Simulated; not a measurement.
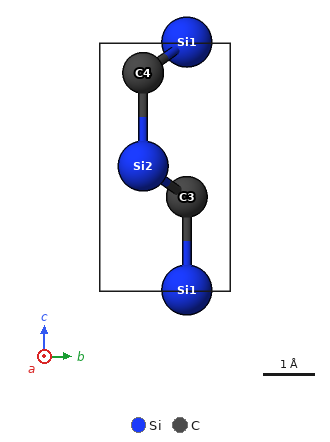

Figure 1. The input geometry (ball-and-stick view of the cell of the calculation, along the a axis; atoms are numbered from 1 in the order of the input). Near neighbours in the crystal (not all of them lie inside the picture): Si has 4 C at 1.84 to 1.85 Å; C has 4 Si at 1.84 to 1.85 Å.

**Phonon calculation, with input and output: SiC**

The run: phonon calculation of SiC (P6₃mc, 4 atoms in the cell). Method and program: DFT, LDA, PAW with the program's default frozen-core files, scalar-relativistic; harmonic phonons by finite displacements, no spin polarisation.

The structure derives from an entry of the Crystallography Open Database. It belongs to a series of runs on one base structure; here: zone-centre phonons by PAW under 15 GPa. Figures and captions count atoms from 1; the log counts them from 0 in places.

The program's output:
```
Engine: dft, x86_64-unknown-linux-gnu
Pseudopotentials: kind: paw
Pseudopotential: Si, paw, valence charge 4, recommended cutoff 420 eV (normal), Si.paw
Pseudopotential: C, paw, valence charge 4, recommended cutoff 420 eV (normal), C.paw
Functional definition: SPW92
  exchange = slater_x
  correlation = pw_c
Crystal: 4 atoms, lattice volume = 38.283 Å³
Basis set: ecut = 420 eV, 713 PW (Γ)
Bands: 12, of which v1, the nominal top of the filled ones, is band 8 counted from 1 (7 counted from 0)
Symmetry: 12 space group operations
k-points: 30 of 256 (time reversal used)
Non-local potential: Si, projectors of the file, l = 0: 2, l = 1: 2, l = 2: 2
Non-local potential: C, projectors of the file, l = 0: 2, l = 1: 2, l = 2: 1
PAW form: soft (Blöchl's): semilocal exchange-correlation on the pseudo side does not see the compensation charge
PAW frozen core: Si, regenerated for the run's functional, and the local potential with it (the file was generated under x = pbe(κ = 0.804, μ = 0.2195149727645171), c = pbe(β = 0.06672455060314922))
PAW frozen core: C, regenerated for the run's functional, and the local potential with it (the file was generated under x = pbe(κ = 0.804, μ = 0.2195149727645171), c = pbe(β = 0.06672455060314922))
PAW one-centre angular grid: Si, 110 points (default); XC on 64 Gauss nodes
PAW one-centre angular grid: C, 110 points (default); XC on 64 Gauss nodes
Initial density: superposition of atomic densities (neutral atoms: chi_scale 0, normalization atom), corrected by the library's trained network
Initial wavefunctions: pseudopotential atomic-orbital guess
Functional: x = slater, c = lda
SCF iter   1: F=—  HF=-1704.295787 eV  |F-HF|=—  |Δ(HF+E_count)|=         —  Δρ=7.65e-3  dr2=2.09e-2  ethr=1.77e-3  ⟨swp⟩=4.2  Hψ=2076  notcnv=0  defer=56
preconditioner: auto → none  [insulator: Δε(μ)=2.238 eV  Ē_g=12.328 eV  n_scr=2 (ndim 8)  ℏωp=24.0 eV  f_vac=0.000  ε∞_Penn≈4.8]
SCF iter   2: F=—  HF=-1704.289852 eV  |F-HF|=—  |Δ(HF+E_count)|=   5.93e-3  Δρ=3.36e-3  dr2=1.75e-3  ethr=1.31e-4  ⟨swp⟩=2.9  Hψ=872  notcnv=0  defer=59
SCF iter   3: F=—  HF=-1704.289385 eV  |F-HF|=—  |Δ(HF+E_count)|=   4.68e-4  Δρ=1.37e-3  dr2=2.94e-4  ethr=1.09e-5  ⟨swp⟩=2.8  Hψ=643  notcnv=0  defer=58
SCF iter   4: F=—  HF=-1704.289316 eV  |F-HF|=—  |Δ(HF+E_count)|=   6.90e-5  Δρ=4.96e-4  dr2=3.92e-5  ethr=1.84e-6  ⟨swp⟩=1.0  Hψ=360  notcnv=0  defer=1
SCF iter   5: F=—  HF=-1704.289306 eV  |F-HF|=—  |Δ(HF+E_count)|=   1.00e-5  Δρ=8.61e-5  dr2=1.21e-6  ethr=2.45e-7  ⟨swp⟩=1.0  Hψ=366  notcnv=0
SCF iter   6: F=—  HF=-1704.289301 eV  |F-HF|=—  |Δ(HF+E_count)|=   4.45e-6  Δρ=5.60e-6  dr2=4.42e-9  ethr=7.56e-9  ⟨swp⟩=2.2  Hψ=605  notcnv=0
SCF iter   7: F=—  HF=-1704.289301 eV  |F-HF|=—  |Δ(HF+E_count)|=  4.10e-10  Δρ=6.42e-7  dr2=7.33e-11  ethr=2.76e-11  ⟨swp⟩=2.1  Hψ=541  notcnv=0
SCF iter   8: F=-1704.289301 eV  HF=-1704.289301 eV  |F-HF|=0.00e0  |Δ(HF+E_count)|=  2.00e-11  Δρ=6.06e-8  dr2=7.01e-13  ethr=1.00e-12  ⟨swp⟩=5.2  Hψ=1742  notcnv=0
SCF 1 converged in 8 iterations: F = -1704.289301 eV  dr2 = 7.01e-13
  greatest PAW one-centre occupation: 0.648 electrons in one spin orbital (limit 2), on the C atom at site 3 (counted from 0), in its partial waves of l = 0
Symmetry: 2 space group operations
k-points: 78 of 256 (time reversal used)
Initial density: handed on by an earlier stage of this run
Initial wavefunctions: those handed on with the density
iter 1 solved again at ethr=9.88e-8 eV; its pass at ethr=3.10e-3 eV (dr2=1.58e-5 eV) is discarded
SCF iter   1: F=—  HF=-1704.289228 eV  |F-HF|=—  |Δ(HF+E_count)|=         —  Δρ=2.57e-4  dr2=1.73e-5  ethr=9.88e-8  ⟨swp⟩=2.2  Hψ=5625  notcnv=0  defer=136
preconditioner: auto → none  [insulator: Δε(μ)=2.298 eV  Ē_g=12.362 eV  n_scr=2 (ndim 8)  ℏωp=24.0 eV  f_vac=0.000  ε∞_Penn≈4.8]
SCF iter   2: F=—  HF=-1704.289222 eV  |F-HF|=—  |Δ(HF+E_count)|=   5.77e-6  Δρ=9.66e-5  dr2=2.86e-6  ethr=9.88e-8  ⟨swp⟩=2.1  Hψ=1384  notcnv=0  defer=71
SCF iter   3: F=—  HF=-1704.289221 eV  |F-HF|=—  |Δ(HF+E_count)|=   6.73e-7  Δρ=4.96e-5  dr2=9.32e-7  ethr=1.79e-8  ⟨swp⟩=2.1  Hψ=1347  notcnv=0  defer=2
SCF iter   4: F=—  HF=-1704.289220 eV  |F-HF|=—  |Δ(HF+E_count)|=   1.08e-6  Δρ=1.17e-5  dr2=2.27e-8  ethr=5.83e-9  ⟨swp⟩=2.2  Hψ=1317  notcnv=0
SCF iter   5: F=—  HF=-1704.289220 eV  |F-HF|=—  |Δ(HF+E_count)|=  5.41e-10  Δρ=1.24e-6  dr2=2.67e-10  ethr=1.42e-10  ⟨swp⟩=2.3  Hψ=1523  notcnv=0
SCF iter   6: F=—  HF=-1704.289220 eV  |F-HF|=—  |Δ(HF+E_count)|=  4.77e-11  Δρ=3.50e-7  dr2=5.62e-11  ethr=1.67e-12  ⟨swp⟩=2.4  Hψ=1484  notcnv=0
SCF iter   7: F=-1704.289220 eV  HF=-1704.289220 eV  |F-HF|=1.82e-12  |Δ(HF+E_count)|=  1.50e-11  Δρ=1.07e-7  dr2=3.70e-12  ethr=1.00e-12  ⟨swp⟩=4.3  Hψ=4513  notcnv=0
SCF 2 converged in 7 iterations: F = -1704.289220 eV  dr2 = 3.70e-12
  greatest PAW one-centre occupation: 0.648 electrons in one spin orbital (limit 2), on the C atom at site 2 (counted from 0), in its partial waves of l = 0
iter 1 solved again at ethr=3.48e-12 eV; its pass at ethr=3.10e-3 eV (dr2=5.56e-10 eV) is discarded
SCF iter   1: F=—  HF=-1704.289220 eV  |F-HF|=—  |Δ(HF+E_count)|=         —  Δρ=1.50e-6  dr2=5.60e-10  ethr=3.48e-12  ⟨swp⟩=2.4  Hψ=5725  notcnv=0  defer=98
preconditioner: auto → none  [insulator: Δε(μ)=2.308 eV  Ē_g=12.363 eV  n_scr=2 (ndim 8)  ℏωp=24.0 eV  f_vac=0.000  ε∞_Penn≈4.8]
SCF iter   2: F=—  HF=-1704.289220 eV  |F-HF|=—  |Δ(HF+E_count)|=  1.21e-10  Δρ=6.21e-7  dr2=8.45e-11  ethr=3.48e-12  ⟨swp⟩=2.0  Hψ=1482  notcnv=0  defer=98
SCF iter   3: F=—  HF=-1704.289220 eV  |F-HF|=—  |Δ(HF+E_count)|=  1.27e-11  Δρ=3.08e-7  dr2=1.51e-11  ethr=1.00e-12  ⟨swp⟩=2.4  Hψ=1333  notcnv=0  defer=98
SCF iter   4: F=-1704.289220 eV  HF=-1704.289220 eV  |F-HF|=1.14e-12  |Δ(HF+E_count)|=    0.00e0  Δρ=1.53e-7  dr2=5.03e-12  ethr=1.00e-12  ⟨swp⟩=5.6  Hψ=3683  notcnv=0
SCF 3 converged in 4 iterations: F = -1704.289220 eV  dr2 = 5.03e-12
iter 1 solved again at ethr=4.28e-7 eV; its pass at ethr=3.10e-3 eV (dr2=6.85e-5 eV) is discarded
SCF iter   1: F=—  HF=-1704.289255 eV  |F-HF|=—  |Δ(HF+E_count)|=         —  Δρ=4.22e-4  dr2=7.61e-5  ethr=4.28e-7  ⟨swp⟩=2.4  Hψ=5386  notcnv=0  defer=106
preconditioner: auto → none  [insulator: Δε(μ)=2.310 eV  Ē_g=12.363 eV  n_scr=2 (ndim 8)  ℏωp=24.0 eV  f_vac=0.000  ε∞_Penn≈4.8]
SCF iter   2: F=—  HF=-1704.289227 eV  |F-HF|=—  |Δ(HF+E_count)|=   2.77e-5  Δρ=1.29e-4  dr2=9.45e-6  ethr=4.28e-7  ⟨swp⟩=2.1  Hψ=1369  notcnv=0  defer=61
SCF iter   3: F=—  HF=-1704.289225 eV  |F-HF|=—  |Δ(HF+E_count)|=   1.40e-6  Δρ=6.16e-5  dr2=2.42e-6  ethr=5.91e-8  ⟨swp⟩=2.1  Hψ=1365  notcnv=0  defer=2
SCF iter   4: F=—  HF=-1704.289225 eV  |F-HF|=—  |Δ(HF+E_count)|=   3.58e-7  Δρ=2.13e-5  dr2=6.20e-8  ethr=1.51e-8  ⟨swp⟩=2.1  Hψ=1297  notcnv=0
SCF iter   5: F=—  HF=-1704.289224 eV  |F-HF|=—  |Δ(HF+E_count)|=   1.37e-6  Δρ=6.78e-6  dr2=2.14e-8  ethr=3.88e-10  ⟨swp⟩=2.3  Hψ=1443  notcnv=0
SCF iter   6: F=—  HF=-1704.289224 eV  |F-HF|=—  |Δ(HF+E_count)|=   5.86e-9  Δρ=1.00e-6  dr2=1.31e-10  ethr=1.34e-10  ⟨swp⟩=2.1  Hψ=1345  notcnv=0
SCF iter   7: F=-1704.289224 eV  HF=-1704.289224 eV  |F-HF|=6.82e-13  |Δ(HF+E_count)|=  3.02e-11  Δρ=1.49e-7  dr2=3.87e-12  ethr=1.00e-12  ⟨swp⟩=4.3  Hψ=4594  notcnv=0
SCF 4 converged in 7 iterations: F = -1704.289224 eV  dr2 = 3.87e-12
iter 1 solved again at ethr=1.53e-11 eV; its pass at ethr=3.10e-3 eV (dr2=2.45e-9 eV) is discarded
SCF iter   1: F=—  HF=-1704.289224 eV  |F-HF|=—  |Δ(HF+E_count)|=         —  Δρ=3.57e-6  dr2=2.90e-9  ethr=1.53e-11  ⟨swp⟩=2.4  Hψ=5686  notcnv=0  defer=98
preconditioner: auto → none  [insulator: Δε(μ)=2.299 eV  Ē_g=12.362 eV  n_scr=2 (ndim 8)  ℏωp=24.0 eV  f_vac=0.000  ε∞_Penn≈4.8]
SCF iter   2: F=—  HF=-1704.289224 eV  |F-HF|=—  |Δ(HF+E_count)|=  8.44e-10  Δρ=1.38e-6  dr2=4.21e-10  ethr=1.53e-11  ⟨swp⟩=2.0  Hψ=1487  notcnv=0  defer=98
SCF iter   3: F=—  HF=-1704.289224 eV  |F-HF|=—  |Δ(HF+E_count)|=  8.09e-11  Δρ=6.92e-7  dr2=6.90e-11  ethr=2.63e-12  ⟨swp⟩=2.3  Hψ=1436  notcnv=0  defer=98
SCF iter   4: F=—  HF=-1704.289224 eV  |F-HF|=—  |Δ(HF+E_count)|=  7.28e-12  Δρ=2.82e-7  dr2=1.32e-11  ethr=1.00e-12  ⟨swp⟩=2.5  Hψ=1339  notcnv=0  defer=98
SCF iter   5: F=-1704.289224 eV  HF=-1704.289224 eV  |F-HF|=0.00e0  |Δ(HF+E_count)|=  1.36e-12  Δρ=8.25e-8  dr2=5.05e-13  ethr=1.00e-12  ⟨swp⟩=5.4  Hψ=3722  notcnv=0
SCF 5 converged in 5 iterations: F = -1704.289224 eV  dr2 = 5.05e-13
SCF converged after 8 iterations
Free energy (F): -1704.289301 eV
Harris-Foulkes:  -1704.289301 eV  (|F-HF|=0.00e0)
Internal energy: -1704.289301 eV  (E = F + TS)
E sigma→0 (E₀):  -1704.289301 eV
Fermi energy:    10.403058 eV
--- Per-component energies (eV) ---
  E_band       = 66.961012
  E_kinetic    = 280.309956
  E_local      = -205.071533  (includes V_loc(G=0)·N_el)
  E_nonlocal   = 110.084174
  E_hartree    = 63.016060
  E_xc         = -212.436164
  E_vxc        = -222.572648  (∫ρ·V_xc dr)
  E_paw        = -1156.788552  (= ΣΔE_a)
  E_vpaw       = -21.821082  (= ΣTr[D̂ρ^β])
  E_aug_tail   = 0.000034  (compensation charges beyond the density's cutoff)
  E_ewald      = -583.697602
  E_core_change = 0.294326  (= ΣΔE_core)
  E_smearing   = -0.000000  (= −TS)
  E_closure    = -0.000000  (closes the sum)
  Σ components = -1704.289301   (vs F -1704.289301, Δ=0.00e0)
--- Forces (eV/Å), atoms counted from 1 ---
  atom   1  Si     0.00000000     0.00000000     0.00009147
  atom   2  Si    -0.00000000     0.00000000     0.00009147
  atom   3  C      0.00000000    -0.00000000    -0.00009423
  atom   4  C     -0.00000000     0.00000000    -0.00009423
  max |Σ_I F_I| component: 5.53e-6 eV/Å
--- Band table (eV; the first three rows and the last of 30) ---
  k-point 0: bands = ["-5.7079", "-1.7880", "1.2333", "9.0488", "9.0488", "10.2909", "10.4031", "10.4031", "15.8144", "17.4106", "17.4291", "17.4291"]
  k-point 1: bands = ["-5.3833", "-2.9579", "2.9160", "8.7772", "9.2225", "9.2225", "10.1775", "10.1775", "16.0929", "17.5223", "17.5223", "17.9562"]
  k-point 2: bands = ["-4.4302", "-4.4302", "5.8375", "5.8375", "9.6737", "9.6737", "9.6737", "9.6737", "16.8895", "16.8895", "18.0780", "18.0780"]
  k-point 29: bands = ["-0.6107", "-0.6107", "2.2954", "2.2954", "4.8075", "4.8075", "8.5669", "8.5669", "15.4238", "15.4238", "16.9356", "16.9356"]
--- Phonons: 4 displaced members + reference (amplitude 0.0025 Å, Σ member SCF iterations 23) ---
  symmetry images taken by strict's conditions (phonons.symmetry_images: auto; settled by no image being taken that strict refuses); asymmetry of the core-correction force 4.7e-8 eV/Å at the most on a site, 1.3e-7 eV/Å summed over every site of the supercell
  ASR residual: 9.103e-4 → 0.000e0 eV/Å²; symmetrization residual: 4.612e-4 eV/Å²
  largest component of a force at the reference: 9.4e-5 eV/Å
  ASR residual per site (eV/Å²): 6.15e-4 6.15e-4 9.10e-4 9.10e-4
  Γ frequencies (cm⁻¹): 0.00 0.00 0.00 254.79 254.79 630.43 824.06 829.37 829.37 856.08 856.08 899.46
  density of states and harmonic sums: on the 24×24×13 q-mesh, interpolated from the force constants of a 1×1×1 supercell (no non-analytic term)
  largest difference from the sums on the solved wave vectors: F 1.53e-1 eV, S 4.12e-4 and C_V 2.58e-4 eV/K
  zero-point energy: 0.446289 eV/cell   skipped modes (ω ≤ 0): 3   left out of the sums: 3.34e-5 of the cell's modes: C_V's classical limit lies that fraction below 3 k_B per atom; for a crystal, a wire or a layer, F and S can be off by more, and a phonons.interpolated_qmesh denser along its periods is the remedy for the sampling
```

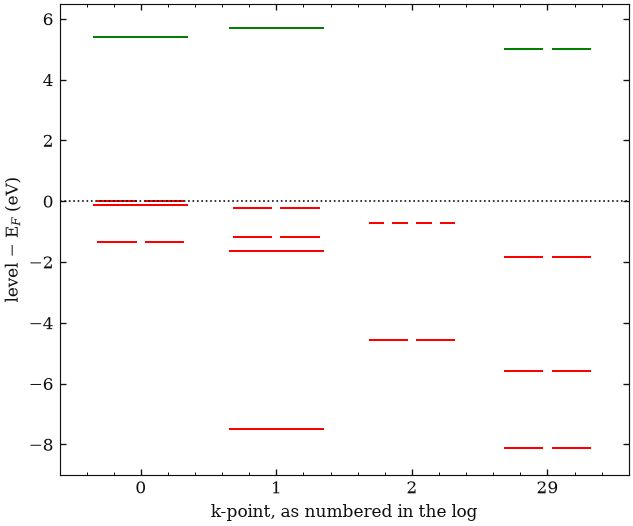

Figure 2. Kohn–Sham levels near the Fermi level (dotted) at the few k-points that the log prints; levels within 0.02 eV of each other stand side by side. Among these points the highest filled and lowest empty levels are 5.02 eV apart; the gap on the full mesh, 2.31 eV, has an edge at a point that isn't printed.

This output came from the following input.

Input file:
```yaml
crystal:
  lattice:
    - [2.99825034033, 0.0, 0.0]
    - [-1.49912517017, 2.59656096163, 0.0]
    - [0.0, 0.0, 4.91750793409]
  atoms:
    - { symbol: Si, position: [0.333333333333, 0.666666666667, 0.004591311395] }
    - { symbol: Si, position: [0.666666666667, 0.333333333333, 0.504591311395] }
    - { symbol: C, position: [0.333333333333, 0.666666666667, 0.380408688605] }
    - { symbol: C, position: [0.666666666667, 0.333333333333, 0.880408688605] }
kpoints:
  mp_grid: { grid: [8, 8, 4] }
scf:
  occupations: { method: fixed }
hamiltonian:
  xc: lda
  pseudopotentials: { kind: paw }
phonons:
  supercell: [1, 1, 1]
```

Launch command:
```bash
dft run input.yaml --threads 1 --pin off --max-ram 3072MiB --backend cpu --events-out ev --progress --plain --runs-dir out
```

Summary:

| quantity | value |
| --- | --- |
| outcome | converged |
| space group (tolerance 0.01 Å) | P6₃mc (186) |
| electrons treated | 16 |
| free energy | −1704.2893 eV |
| Fermi energy | 10.403 eV |
| gap on the k-point mesh | 2.31 eV |
| largest force (length of the vector) | under 0.001 eV/Å |
| hardware | 1 thread of Intel Xeon @ 2.50GHz (Skylake/Cascade Lake), 16 GiB of memory available, shared host |
| wall time | 12 s |
| peak memory | 0.4 GiB |
